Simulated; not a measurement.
# NaI: phonon dispersion

NaI, cubic, space group Fm3̄m (No. 225), with a = 6.528 Å. Frequencies computed with PBE by linear response on a 4 × 4 × 4 mesh of wavevectors (a plane-wave cutoff of 420 eV and 8 × 8 × 8 k-points), at the computed lattice constants. Acoustic and optical branches have colours of their own. The density of states beside it is slightly smoothed.

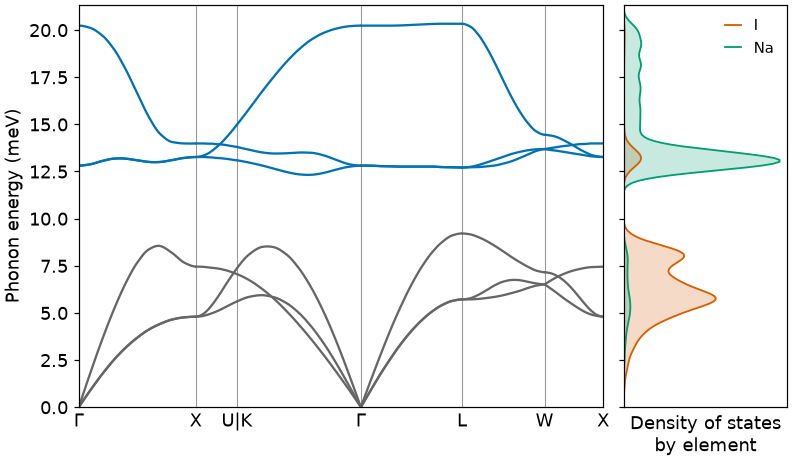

**What do the slopes of the acoustic branches at Γ tell?** The slopes of the acoustic branches next to Γ give speeds of sound towards X of 1.4 km/s for the two transverse waves and 2.9 km/s for the longitudinal one.

**What is the highest frequency on the path, in meV and in cm⁻¹?** 20.3 meV, which is 164 cm⁻¹.

**How many atoms does the primitive cell hold, judging by the number of branches?** Two: there are 6 branches, three for each atom.

**What is the widest gap in the spectrum on these lines?** It runs from 9.2 to 12.3 meV, with three branches below it.

I has most of the kinetic energy under the gap (about 90 %), Na over it (about 90 %). Close to Γ the long-range electric field of the longitudinal optical vibrations matters: towards X the highest mode starts at 20.2 meV, while without that field no zone-centre mode would lie above 12.8 meV.

Measured cost: 1.7 min on 4 threads of Arm Neoverse V2, shared host (DFPT phonons, PBE, NaI, 2 atoms, k-mesh 8×8×8, cutoff 420 eV, q-mesh 4×4×4).
